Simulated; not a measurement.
# C3H6BF: a spread of methods and bases, part 2 of 2

Gaussian basis; the settings change from run to run. The steps go on from the part before.

### Step 9. PBE0/cc-pVTZ-DK

Input file in.yaml:

```yaml
crystal:
  periodic: [false, false, false]
  atoms:
    - {symbol: B, position_ang: [-0.758723, 1.512994, 1.333183]}
    - {symbol: C, position_ang: [-0.198060, 0.197652, 0.811143]}
    - {symbol: C, position_ang: [0.097530, -0.043155, -0.475470]}
    - {symbol: C, position_ang: [0.641586, -1.280326, -1.076748]}
    - {symbol: F, position_ang: [-0.092092, 0.896839, -1.401598]}
    - {symbol: H, position_ang: [-0.995157, 1.638852, 2.499679]}
    - {symbol: H, position_ang: [-0.967864, 2.427333, 0.593294]}
    - {symbol: H, position_ang: [-0.002498, -0.640018, 1.474247]}
    - {symbol: H, position_ang: [1.587930, -1.063522, -1.580413]}
    - {symbol: H, position_ang: [-0.048180, -1.658171, -1.836912]}
    - {symbol: H, position_ang: [0.800729, -2.045480, -0.319906]}
basis:
  gaussian: {orbitals: cc-pVTZ-DK}
hamiltonian: {xc: {name: PBE0}}
```

The run is started by

```
dft run in.yaml --threads 4 --pin off --events-out ev --progress --plain --max-ram 10444MiB
```

What it wrote:

```text
Functional definition: PBE0
  name "PBE0"
  cite "Adamo & Barone, J. Chem. Phys. 110, 6158 (1999) doi:10.1063/1.478522"
  cite "Perdew, Burke & Ernzerhof, Phys. Rev. Lett. 77, 3865 (1996) doi:10.1103/PhysRevLett.77.3865"
  parent pbe
  parameter a = 0.25
  parameter kappa = 0.804
  parameter beta = 0.06672455060314922
  exchange = (1 - a)*pbe_x(kappa = kappa, mu = beta*pi^2/3) + a*exact_x
  correlation = pbe_c(beta = beta)
1241 factors; their error is unknown
mean field evaluation 1: about -6592.8305 eV, gradient 5.5e1 eV
mean field evaluation 2: about -6591.4801 eV, gradient 5.7e1 eV
mean field evaluation 4: about -6599.6816 eV, gradient 3.4e0 eV
mean field evaluation 8: about -6599.7077 eV, gradient 7.0e-2 eV
mean field evaluation 16: about -6599.6952 eV, gradient 3.7e-5 eV
mean field -6599.69522883 eV, -242.5343262255 hartree, gradient 3.7e-5 eV, S^2 0.000000; 0 other end points of the search recorded, 0 dependent functions left out
reference -6599.69525827 eV, -242.5343273073 hartree; 19, 19 occupied and 215, 215 virtual orbitals, 1241 factors
Total energy: -6599.69525827 eV, -242.5343273073 hartree
Relativity: scalar
```

It took 3.1 s on 4 threads of Arm Neoverse N1, shared host; peak memory 0.39 GiB.

### Step 10. SVWN5/cc-pVTZ

Set apart from the defaults: multiplicity 3, restricted open-shell orbitals, atoms shaken by 0.08 Å, the search for lower states set to light.

Input file in.yaml:

```yaml
crystal:
  periodic: [false, false, false]
  atoms:
    - {symbol: B, position_ang: [-0.765021, 1.478124, 1.212741]}
    - {symbol: C, position_ang: [-0.323309, 0.259066, 0.826469]}
    - {symbol: C, position_ang: [0.100099, -0.029524, -0.506594]}
    - {symbol: C, position_ang: [0.727543, -1.233413, -1.117318]}
    - {symbol: F, position_ang: [-0.114419, 0.893076, -1.323229]}
    - {symbol: H, position_ang: [-0.879573, 1.539574, 2.444364]}
    - {symbol: H, position_ang: [-1.075605, 2.472830, 0.501691]}
    - {symbol: H, position_ang: [0.003077, -0.655385, 1.434725]}
    - {symbol: H, position_ang: [1.750879, -1.082340, -1.464935]}
    - {symbol: H, position_ang: [-0.072244, -1.677171, -1.785018]}
    - {symbol: H, position_ang: [0.921180, -2.172349, -0.386705]}
basis:
  gaussian: {orbitals: cc-pVTZ}
magnetization: {spin_polarized: false, initial_magnetization: 2}
hamiltonian: {xc: {name: SVWN5}}
scf: {lower_state_search: light}
output: {forces: true}
```

The command is unchanged.

What it wrote:

```text
Functional definition: SVWN5
  name "SVWN5"
  cite "Dirac, Proc. Camb. Phil. Soc. 26, 376 (1930) doi:10.1017/S0305004100016108"
  cite "Slater, Phys. Rev. 81, 385 (1951) doi:10.1103/PhysRev.81.385"
  cite "Vosko, Wilk & Nusair, Can. J. Phys. 58, 1200 (1980) doi:10.1139/p80-159"
  exchange = slater_x
  correlation = vwn5_c
1210 factors; their error is unknown
mean field evaluation 1: about -6530.6570 eV, gradient 7.1e1 eV
mean field evaluation 2: about -6507.2253 eV, gradient 1.1e2 eV
mean field evaluation 4: about -6542.1729 eV, gradient 2.1e1 eV
mean field evaluation 8: about -6543.5003 eV, gradient 5.7e0 eV
mean field evaluation 16: about -6543.6991 eV, gradient 3.8e-1 eV
mean field evaluation 32: about -6543.5671 eV, gradient 5.0e-1 eV
mean field -6543.69936739 eV, -240.4765162727 hartree, gradient 1.5e-5 eV, S^2 2.000000; 5 other end points of the search recorded, 0 dependent functions left out
the calculation of the forces begins
reference -6543.69940775 eV, -240.4765177559 hartree; 20, 18 occupied and 214, 216 virtual orbitals, 1210 factors
Total energy: -6543.69940775 eV, -240.4765177559 hartree
Atom 0 at    -0.765021     1.478124     1.212741 Å, force    -2.894684     5.856389     2.508082 eV/Å
Atom 1 at    -0.323309     0.259066     0.826469 Å, force     3.194096    -6.716990    -1.345171 eV/Å
Atom 2 at     0.100099    -0.029524    -0.506594 Å, force     2.174360    -3.483553     1.497408 eV/Å
Atom 3 at     0.727543    -1.233413    -1.117318 Å, force    -1.314003    -2.271200     2.343756 eV/Å
Atom 4 at    -0.114419     0.893076    -1.323229 Å, force    -0.775327     3.097624    -3.074275 eV/Å
Atom 5 at    -0.879573     1.539574     2.444364 Å, force     0.412597     0.747982    -0.188224 eV/Å
Atom 6 at    -1.075605     2.472830     0.501691 Å, force    -0.060138    -0.934777     0.643538 eV/Å
Atom 7 at     0.003077    -0.655385     1.434725 Å, force    -1.287054     0.949927    -0.144629 eV/Å
Atom 8 at     1.750879    -1.082340    -1.464935 Å, force     0.012513     0.292757    -0.980607 eV/Å
Atom 9 at    -0.072244    -1.677171    -1.785018 Å, force     1.207040     0.309652    -0.424003 eV/Å
Atom 10 at     0.921180    -2.172349    -0.386705 Å, force    -0.669401     2.152188    -0.835873 eV/Å
Dipole moment:     0.278570    -0.580736    -0.209667 e Å
```

Run time: 6 s. Hardware: 4 threads of Arm Neoverse N1, shared host; peak memory 0.34 GiB.

Largest force 7.558 eV/Å, dipole 3.25 D.

### Step 11. The runs in one table

| level | charge | multiplicity | geometry | functions | energy (eV) | time |
| --- | --- | --- | --- | --- | --- | --- |
| PBE-QIDH/def2-mTZVPP | 0 | 1 | shaken, point charge | 130 | -6595.519 | 8 s |
| SVWN5/aug-cc-pVTZ | 0 | 3 | relaxed, point charge | 368 | -6548.447 | 75 s |
| revPBE0/6-31G* | 0 | 1 | relaxed | 87 | -6598.537 | 1.1 s |
| B97M-V/6-31G | -1 | 2 | relaxed | 57 | -6598.448 | 7 s |
| revPBE/def2-SVP | -1 | 2 | shaken | 100 | -6588.966 | 2.4 s |
| r2SCAN50/6-31G* | 0 | 1 | relaxed | 87 | -6596.176 | 2 s |
| RPBE/6-31++G** | 0 | 1 | relaxed | 131 | -6602.550 | 1.3 s |
| PBE0/cc-pVTZ-DK | 0 | 1 | relaxed | 234 | -6599.695 | 3.1 s |
| SVWN5/cc-pVTZ | 0 | 3 | shaken | 234 | -6543.699 | 6 s |

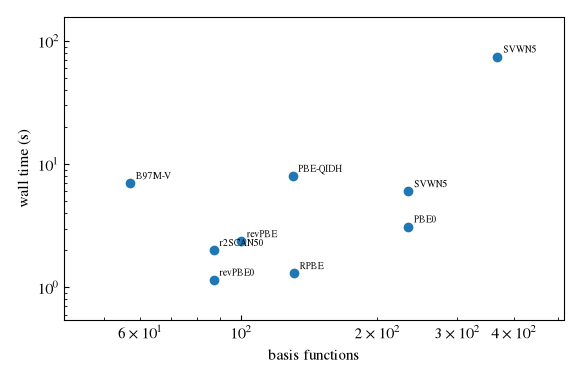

Wall time against the number of basis functions (shared host).

### Step 12. Summary of results

What follows sums up all 2 parts.

| quantity | value |
| --- | --- |
| runs | 9 |
| quickest | revPBE0/6-31G*, 1.1 s |
| slowest | SVWN5/aug-cc-pVTZ, 75 s |
| spread of total energies, same state and geometry | 6.4 eV |

What this shows: SVWN5/aug-cc-pVTZ took 65 times as long as revPBE0/6-31G*. The jobs differ in tasks and options as well as level. The totals spread over 6 eV; they can't be compared across methods or bases. At the PBE0-D4/def2-TZVP geometry and in the same state, runs without warnings or point charges leave forces up to 1.42 eV/Å (RPBE/6-31++G**).
